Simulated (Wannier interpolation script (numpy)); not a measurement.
# How SrTl turns charge current into spin current

SrTl, cubic, space group Pm3̄m (No. 221); a = 4.032 Å. Bands with spin–orbit coupling from PBE in the unnamed code were turned into Wannier functions on 4 × 4 × 4 k-points and interpolated to 76 × 76 × 76 for the sum, with Fermi occupations at 300 K. σ^z_xy is the flow along x of spin along z, driven by a field along y. Values are in (ħ/e) S/cm and double in the other common unit, ħ/2e. In this cubic crystal one number holds for every such set of perpendicular axes, up to the sign.

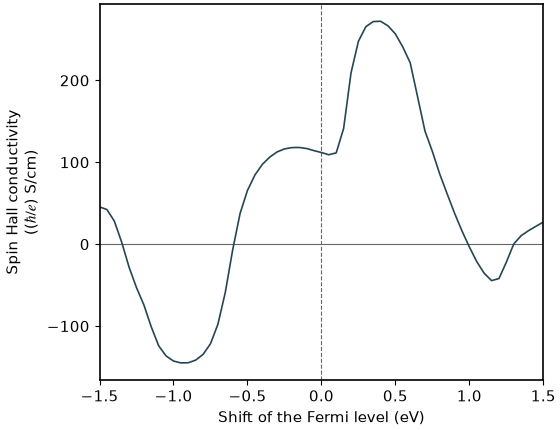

At the Fermi level the spin Hall conductivity is 112 (ħ/e) S/cm. Within 0.1 eV to either side it stays between 109 and 117 (ħ/e) S/cm. The curve lies farthest from zero at +0.40 eV, with 272 (ħ/e) S/cm. Other potentials or Wannier functions can move such values by a tenth or more. Small kinks in the curve can come from the finite mesh. The bands are held fixed while the Fermi level moves. Impurity scattering (skew scattering, side jump) isn't included.

Values given without a source come from calculations.

The run (Wannier interpolation script, sums over meshes up to 76×76×76, PBE, spin-orbit, SrTl, 2 atoms, k-mesh 4×4×4, cutoff 420 eV) took 12 s on 4 threads of AMD EPYC 9R14 (Zen 4), shared host. The earlier runs whose files it reads are not counted.
